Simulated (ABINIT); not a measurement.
# Bands of MgO along high-symmetry lines

MgO (space group P6₃/mmc, No. 194), a = 3.486 Å and c = 4.178 Å. The plot shows bands calculated in ABINIT with the LDA functional (a plane-wave cutoff of 1034 eV). Dots are the computed points. Zero is the top of the valence band.

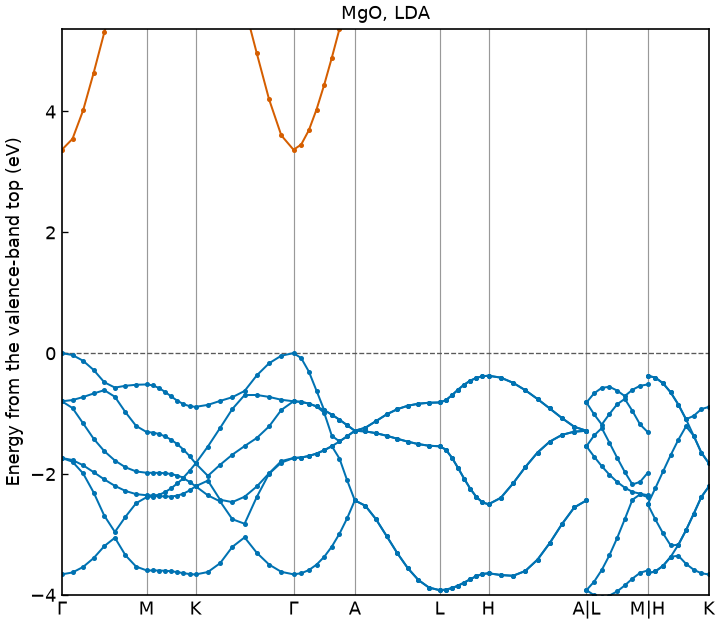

**Where on the path is the highest filled state?** At Γ.

**Where is the bottom of the conduction band?** At Γ.

**Is the gap on this path direct, and how large is it?** Direct, 3.37 eV.

Gaps from LDA tend to fall short of measured ones, often by a third or more. MgO normally takes another structure (Fm3̄m).

Wall times in the study that this comes from, which may hold more runs than are used here (ABINIT, LDA, MgO, 4 atoms, cutoff 38 Ha), all on 4 MPI ranks of Intel Xeon Platinum 8488C (Sapphire Rapids), shared host:

| run | k-mesh | wall time |
| --- | --- | --- |
| SCF | 6×6×6 | 16 s |
| bands | – | 20 s |

Each time is that of one step. Some steps read the files of earlier runs, which need not all be listed here.
